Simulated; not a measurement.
# The crystal structure of Ta₂O₅

Ta₂O₅, monoclinic, space group C2/m (No. 12); a = 12.991 Å, b = 3.838 Å, c = 3.865 Å and β = 90.2°. The picture shows the structure after relaxing cell and atoms with PBEsol.

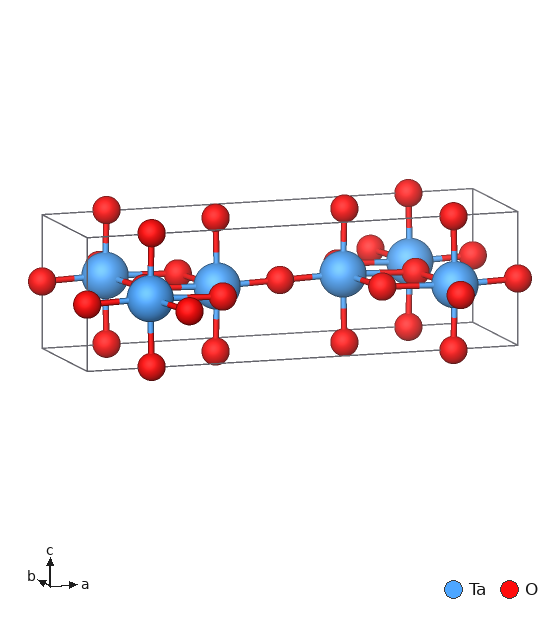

Thin lines mark the conventional cell. Atoms beyond the cell are drawn where they complete the neighbours of those inside.

Each Ta has six O neighbours, five at 1.89–1.99 Å and one at 2.19 Å. Taken together, the bonds run through the whole crystal in three dimensions.

With 2 formula units in a cell of 192.7 Å³ the density is 7.61 g/cm³.

Run time: 42 s on 4 threads of Arm Neoverse V1, shared host (cell relaxation, PBEsol, Ta2O5, 7 atoms, k-mesh 6×6×6, cutoff 600 eV).
